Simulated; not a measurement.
**CH9AlSSi2: a spread of methods and bases**

Aim: run CH9AlSSi2 under a spread of inputs, and see what each costs and gives.

Computed with an electronic-structure code, Gaussian basis. Level: the settings change from run to run.

## Step 1: The relaxed structure

An earlier PBE0-D4 in a triple-zeta def2 set relaxation fixed the geometry.

14 atoms, charge 0, spin multiplicity 1.

Atoms are counted from 1 here; the program's logs count them from 0.

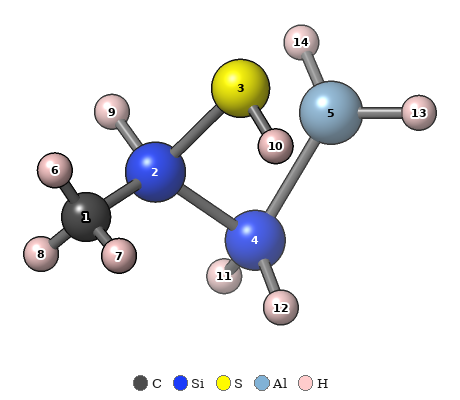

The geometry (carbon dark grey, silicon blue, sulfur yellow, aluminium light blue, hydrogen pink); atoms are numbered from 1 in the order of the file.

## Step 2: LC-wPBE/aug-cc-pVTZ

Options: charge +1, multiplicity 2, atoms shaken by 0.08 Å, a grid of angular degree 11.

in.yaml

```yaml
crystal:
  periodic: [false, false, false]
  atoms:
    - {symbol: C, position_ang: [-2.270609, 0.624617, 0.724170]}
    - {symbol: Si, position_ang: [-0.750369, 0.384995, -0.427205]}
    - {symbol: S, position_ang: [0.944728, 1.587364, 0.221509]}
    - {symbol: Si, position_ang: [0.475908, -1.736678, -0.332903]}
    - {symbol: Al, position_ang: [2.432926, -0.181000, -0.615757]}
    - {symbol: H, position_ang: [-2.377600, 1.784738, 0.619549]}
    - {symbol: H, position_ang: [-1.970788, 0.394047, 1.838477]}
    - {symbol: H, position_ang: [-3.082108, 0.044449, 0.302087]}
    - {symbol: H, position_ang: [-0.915648, 0.555531, -1.800953]}
    - {symbol: H, position_ang: [1.105968, 1.167237, 1.595856]}
    - {symbol: H, position_ang: [0.153584, -2.813658, -1.079913]}
    - {symbol: H, position_ang: [0.442306, -2.184721, 1.220805]}
    - {symbol: H, position_ang: [3.777205, -0.208209, 0.292710]}
    - {symbol: H, position_ang: [2.543764, 0.249991, -2.178813]}
basis:
  gaussian: {orbitals: aug-cc-pVTZ, final_grid: {core_spheres: 5, valence_spheres: 4, degree: 11}}
total_charge: 1
magnetization: {spin_polarized: true, initial_magnetization: 1}
hamiltonian: {xc: {name: LC-wPBE}}
output: {forces: true}
```

Run with:

```console
$ dft run in.yaml --threads 4 --pin off --events-out ev --progress --plain --max-ram 10444MiB
```

Output (excerpt; [...] marks lines left out):

```text
Functional definition: LC-wPBE
  name "LC-wPBE"
  cite "Vydrov & Scuseria, J. Chem. Phys. 125, 234109 (2006) doi:10.1063/1.2409292"
  cite "Heyd & Scuseria, J. Chem. Phys. 120, 7274 (2004) doi:10.1063/1.1668634"
  cite "Ernzerhof & Perdew, J. Chem. Phys. 109, 3313 (1998) doi:10.1063/1.476928"
  cite "Perdew, Burke & Ernzerhof, Phys. Rev. Lett. 77, 3865 (1996) doi:10.1103/PhysRevLett.77.3865"
  parent pbe
[...]
2130 factors; their error is unknown
1108 factors; integrals over basis functions are off by at most 4.0e-5 eV
[...]
mean field -34353.90320074 eV, -1262.4826567151 hartree, gradient 4.5e-5 eV, S^2 0.762930; 2 other end points of the search recorded, 0 dependent functions left out
[...]
reference -34353.90320074 eV, -1262.4826567154 hartree; 36, 35 occupied and 417, 418 virtual orbitals, 2130 factors
Total energy: -34353.90320074 eV, -1262.4826567154 hartree
Atom 0 at    -2.270609     0.624617     0.724170 Å, force     2.590712     1.574761     0.845244 eV/Å
Atom 1 at    -0.750369     0.384995    -0.427205 Å, force    -0.054882    -1.262386     2.555248 eV/Å
Atom 2 at     0.944728     1.587364     0.221509 Å, force     0.789175    -0.125557     1.911113 eV/Å
Atom 3 at     0.475908    -1.736678    -0.332903 Å, force    -0.731259     1.463414     4.099254 eV/Å
Atom 4 at     2.432926    -0.181000    -0.615757 Å, force     1.491491     1.530976    -0.710503 eV/Å
Atom 5 at    -2.377600     1.784738     0.619549 Å, force    -0.367364    -2.129418     0.287059 eV/Å
Atom 6 at    -1.970788     0.394047     1.838477 Å, force    -0.941181     0.286558    -2.305453 eV/Å
Atom 7 at    -3.082108     0.044449     0.302087 Å, force    -0.401389     0.147781     0.346349 eV/Å
Atom 8 at    -0.915648     0.555531    -1.800953 Å, force    -0.213780     0.660289    -1.776485 eV/Å
Atom 9 at     1.105968     1.167237     1.595856 Å, force    -0.563663     0.553252    -2.007862 eV/Å
Atom 10 at     0.153584    -2.813658    -1.079913 Å, force    -0.617565    -2.435479    -1.962107 eV/Å
Atom 11 at     0.442306    -2.184721     1.220805 Å, force     0.270490     0.496476    -1.737908 eV/Å
Atom 12 at     3.777205    -0.208209     0.292710 Å, force    -0.841785    -0.313187    -0.026912 eV/Å
Atom 13 at     2.543764     0.249991    -2.178813 Å, force    -0.409001    -0.447480     0.482961 eV/Å
Dipole moment:    -0.437234    -0.227974     0.212541 e Å
```

Run time: 24 s. Hardware: 4 threads of Arm Neoverse V2, shared host; peak memory 2.6 GiB.

Largest force 4.414 eV/Å, ⟨S²⟩ 0.763.

## Step 3: SPW92/cc-pVDZ

This run has charge +1, multiplicity 2, finite nuclei.

in.yaml

```yaml
crystal:
  periodic: [false, false, false]
  atoms:
    - {symbol: C, position_ang: [-2.232643, 0.664117, 0.680875]}
    - {symbol: Si, position_ang: [-0.741888, 0.245240, -0.363898]}
    - {symbol: S, position_ang: [0.929665, 1.628780, 0.189907]}
    - {symbol: Si, position_ang: [0.535783, -1.698884, -0.222173]}
    - {symbol: Al, position_ang: [2.425352, -0.182865, -0.724491]}
    - {symbol: H, position_ang: [-2.507908, 1.715673, 0.577173]}
    - {symbol: H, position_ang: [-2.045059, 0.447926, 1.734483]}
    - {symbol: H, position_ang: [-3.078972, 0.050803, 0.358684]}
    - {symbol: H, position_ang: [-0.948372, 0.695913, -1.767467]}
    - {symbol: H, position_ang: [1.032060, 1.186798, 1.457230]}
    - {symbol: H, position_ang: [0.005141, -2.791695, -1.085196]}
    - {symbol: H, position_ang: [0.417140, -2.133067, 1.204370]}
    - {symbol: H, position_ang: [3.690863, -0.127666, 0.237646]}
    - {symbol: H, position_ang: [2.505839, 0.269826, -2.248342]}
basis:
  gaussian: {orbitals: cc-pVDZ, nuclear_model: gaussian}
total_charge: 1
magnetization: {spin_polarized: true, initial_magnetization: 1}
hamiltonian: {xc: {name: SPW92}}
```

Launched as before.

Output:

```text
Functional definition: SPW92
  name "SPW92"
  cite "Dirac, Proc. Camb. Phil. Soc. 26, 376 (1930) doi:10.1017/S0305004100016108"
  cite "Slater, Phys. Rev. 81, 385 (1951) doi:10.1103/PhysRev.81.385"
  cite "Perdew & Wang, Phys. Rev. B 45, 13244 (1992) doi:10.1103/PhysRevB.45.13244"
  exchange = slater_x
  correlation = pw_c
1682 factors; their error is unknown
mean field evaluation 1: about -34210.4420 eV, gradient 4.8e1 eV
mean field evaluation 2: about -34176.0890 eV, gradient 7.7e1 eV
mean field evaluation 4: about -34221.5862 eV, gradient 9.9e0 eV
mean field evaluation 8: about -34222.4621 eV, gradient 3.8e-1 eV
mean field evaluation 16: about -34222.4100 eV, gradient 6.7e-4 eV
mean field evaluation 32: about -34222.3757 eV, gradient 1.7e0 eV
mean field -34222.40997944 eV, -1257.6503699616 hartree, gradient 2.9e-5 eV, S^2 0.751534; 6 other end points of the search recorded, 0 dependent functions left out
reference -34222.41002887 eV, -1257.6503717785 hartree; 36, 35 occupied and 95, 96 virtual orbitals, 1682 factors
Total energy: -34222.41002887 eV, -1257.6503717785 hartree
```

Wall time 2.6 s (4 threads of Arm Neoverse V2, shared host).

⟨S²⟩ 0.752.

## Step 4: r2SCAN0/cc-pVDZ

This run has unrestricted orbitals, D4 dispersion.

in.yaml, as its differences from that of step 3:

```diff
@@ -18,5 +18,5 @@
 basis:
-  gaussian: {orbitals: cc-pVDZ, nuclear_model: gaussian}
-total_charge: 1
-magnetization: {spin_polarized: true, initial_magnetization: 1}
-hamiltonian: {xc: {name: SPW92}}
+  gaussian: {orbitals: cc-pVDZ}
+magnetization: {spin_polarized: true, initial_magnetization: 0}
+hamiltonian: {xc: {name: r2SCAN0}, dispersion: d4}
+output: {forces: true}
```

Same command.

Output (excerpt; [...] marks lines left out):

```text
Functional definition: r2SCAN0
  name "r2SCAN0"
  cite "Bursch, Neugebauer, Ehlert & Grimme, J. Chem. Phys. 156, 134105 (2022) doi:10.1063/5.0086040"
  cite "Furness, Kaplan, Ning, Perdew & Sun, J. Phys. Chem. Lett. 11, 8208 (2020) doi:10.1021/acs.jpclett.0c02405"
  cite "Furness, Kaplan, Ning, Perdew & Sun, J. Phys. Chem. Lett. 11, 9248 (2020) doi:10.1021/acs.jpclett.0c03077"
  parent r2scan
[...]
1260 factors; integrals over basis functions are off by at most 1.1e-3 eV
[...]
mean field -34368.19649711 eV, -1263.0079256685 hartree, gradient 6.1e-5 eV, S^2 0.000000; 0 other end points of the search recorded, 0 dependent functions left out
[...]
reference -34368.19651110 eV, -1263.0079261826 hartree; 36, 36 occupied and 95, 95 virtual orbitals, 1260 factors
Total energy: -34368.32336345 eV, -1263.0125879207 hartree
[...]
Atom 4 at     2.425352    -0.182865    -0.724491 Å, force     0.130269    -0.076409    -0.065269 eV/Å
Atom 5 at    -2.507908     1.715673     0.577173 Å, force    -0.038646     0.148545    -0.018136 eV/Å
Atom 6 at    -2.045059     0.447926     1.734483 Å, force     0.019590    -0.034396     0.146922 eV/Å
Atom 7 at    -3.078972     0.050803     0.358684 Å, force    -0.107693    -0.085950    -0.046990 eV/Å
Atom 8 at    -0.948372     0.695913    -1.767467 Å, force    -0.017688     0.026454    -0.097562 eV/Å
Atom 9 at     1.032060     1.186798     1.457230 Å, force     0.016933    -0.039727     0.178633 eV/Å
Atom 10 at     0.005141    -2.791695    -1.085196 Å, force    -0.035933    -0.065041    -0.060142 eV/Å
Atom 11 at     0.417140    -2.133067     1.204370 Å, force    -0.005046    -0.024623     0.100179 eV/Å
Atom 12 at     3.690863    -0.127666     0.237646 Å, force     0.012790    -0.000180     0.014229 eV/Å
Atom 13 at     2.505839     0.269826    -2.248342 Å, force    -0.000092     0.001233    -0.021224 eV/Å
Dipole moment:    -0.647707     0.136809     0.363868 e Å
```

Wall time 7.5 s (4 threads of Arm Neoverse V2, shared host).

Largest force 0.316 eV/Å, dipole 3.63 D, ⟨S²⟩ 0.000.

## Step 5: r2SCAN/cc-pVDZ

in.yaml, as its differences from that of step 4:

```diff
@@ -19,4 +19,3 @@
   gaussian: {orbitals: cc-pVDZ}
-magnetization: {spin_polarized: true, initial_magnetization: 0}
-hamiltonian: {xc: {name: r2SCAN0}, dispersion: d4}
+hamiltonian: {xc: {name: r2SCAN}}
 output: {forces: true}
```

Same command.

Output (excerpt; [...] marks lines left out):

```text
Functional definition: r2SCAN
  name "r2SCAN"
  cite "Furness, Kaplan, Ning, Perdew & Sun, J. Phys. Chem. Lett. 11, 8208 (2020) doi:10.1021/acs.jpclett.0c02405"
  cite "Furness, Kaplan, Ning, Perdew & Sun, J. Phys. Chem. Lett. 11, 9248 (2020) doi:10.1021/acs.jpclett.0c03077"
  parent r2scan
[...]
1682 factors; their error is unknown
[...]
mean field -34368.56476284 eV, -1263.0214591843 hartree, gradient 2.4e-5 eV, S^2 0.000000; 0 other end points of the search recorded, 0 dependent functions left out
[...]
reference -34368.56477800 eV, -1263.0214597415 hartree; 36, 36 occupied and 95, 95 virtual orbitals, 1682 factors
Total energy: -34368.56477800 eV, -1263.0214597415 hartree
Atom 0 at    -2.232643     0.664117     0.680875 Å, force     0.042300     0.019693    -0.005495 eV/Å
Atom 1 at    -0.741888     0.245240    -0.363898 Å, force    -0.116108    -0.273852    -0.092803 eV/Å
[...]
Atom 4 at     2.425352    -0.182865    -0.724491 Å, force     0.105668    -0.105605    -0.058525 eV/Å
Atom 5 at    -2.507908     1.715673     0.577173 Å, force    -0.091335     0.312757    -0.028521 eV/Å
Atom 6 at    -2.045059     0.447926     1.734483 Å, force     0.040061    -0.066076     0.309486 eV/Å
Atom 7 at    -3.078972     0.050803     0.358684 Å, force    -0.241949    -0.176397    -0.091197 eV/Å
Atom 8 at    -0.948372     0.695913    -1.767467 Å, force    -0.032380     0.067335    -0.201113 eV/Å
Atom 9 at     1.032060     1.186798     1.457230 Å, force     0.027330    -0.107737     0.350549 eV/Å
Atom 10 at     0.005141    -2.791695    -1.085196 Å, force    -0.080775    -0.154146    -0.117350 eV/Å
Atom 11 at     0.417140    -2.133067     1.204370 Å, force    -0.020263    -0.058364     0.201402 eV/Å
Atom 12 at     3.690863    -0.127666     0.237646 Å, force     0.078821     0.004315     0.058048 eV/Å
Atom 13 at     2.505839     0.269826    -2.248342 Å, force     0.008371     0.025211    -0.092287 eV/Å
Dipole moment:    -0.650342     0.154519     0.368996 e Å
```

Run time: 3.7 s. Hardware: 4 threads of Arm Neoverse V2, shared host.

Largest force 0.558 eV/Å, dipole 3.67 D.

## Step 6: PBE/6-31G

Set apart from the defaults: atoms shaken by 0.15 Å, D3(BJ) with three-body dispersion.

in.yaml

```yaml
crystal:
  periodic: [false, false, false]
  atoms:
    - {symbol: C, position_ang: [-2.137985, 0.625541, 0.720724]}
    - {symbol: Si, position_ang: [-0.831304, 0.138315, -0.481679]}
    - {symbol: S, position_ang: [0.659120, 1.587403, -0.066645]}
    - {symbol: Si, position_ang: [0.682411, -1.529133, -0.240227]}
    - {symbol: Al, position_ang: [2.142318, 0.012938, -0.860440]}
    - {symbol: H, position_ang: [-2.568969, 1.611292, 0.689375]}
    - {symbol: H, position_ang: [-2.003320, 0.364962, 1.763690]}
    - {symbol: H, position_ang: [-2.995132, 0.002563, 0.515111]}
    - {symbol: H, position_ang: [-1.215628, 0.812647, -1.701506]}
    - {symbol: H, position_ang: [1.006948, 1.168346, 1.364760]}
    - {symbol: H, position_ang: [-0.043865, -3.034985, -1.177686]}
    - {symbol: H, position_ang: [0.215818, -1.693884, 1.168877]}
    - {symbol: H, position_ang: [3.646257, 0.046981, 0.341583]}
    - {symbol: H, position_ang: [2.649428, 0.268879, -2.542065]}
basis:
  gaussian: {orbitals: 6-31G}
hamiltonian: {xc: {name: PBE}, dispersion: d3bjatm}
```

The command is unchanged.

Output:

```text
Functional definition: PBE
  name "PBE"
  cite "Perdew, Burke & Ernzerhof, Phys. Rev. Lett. 77, 3865 (1996) doi:10.1103/PhysRevLett.77.3865"
  parent pbe
  parameter kappa = 0.804
  parameter beta = 0.06672455060314922
  exchange = pbe_x(kappa = kappa, mu = beta*pi^2/3)
  correlation = pbe_c(beta = beta)
973 factors; integrals over basis functions are off by at most 2.8e-4 eV
mean field evaluation 1: about -34339.5335 eV, gradient 4.9e1 eV
mean field evaluation 2: about -34332.0150 eV, gradient 6.7e1 eV
mean field evaluation 4: about -34345.8711 eV, gradient 3.6e0 eV
mean field evaluation 8: about -34345.9208 eV, gradient 4.5e-2 eV
mean field evaluation 16: about -34345.9208 eV, gradient 2.3e-5 eV
mean field -34345.92080072 eV, -1262.1893089250 hartree, gradient 2.3e-5 eV, S^2 0.000000; 0 other end points of the search recorded, 0 dependent functions left out
reference -34345.92085054 eV, -1262.1893107561 hartree; 36, 36 occupied and 43, 43 virtual orbitals, 973 factors
Total energy: -34346.38792226 eV, -1262.2064753253 hartree
```

Run time: 0.9 s. Hardware: 4 threads of Arm Neoverse V2, shared host.

(Continued in part 2 of 2.)
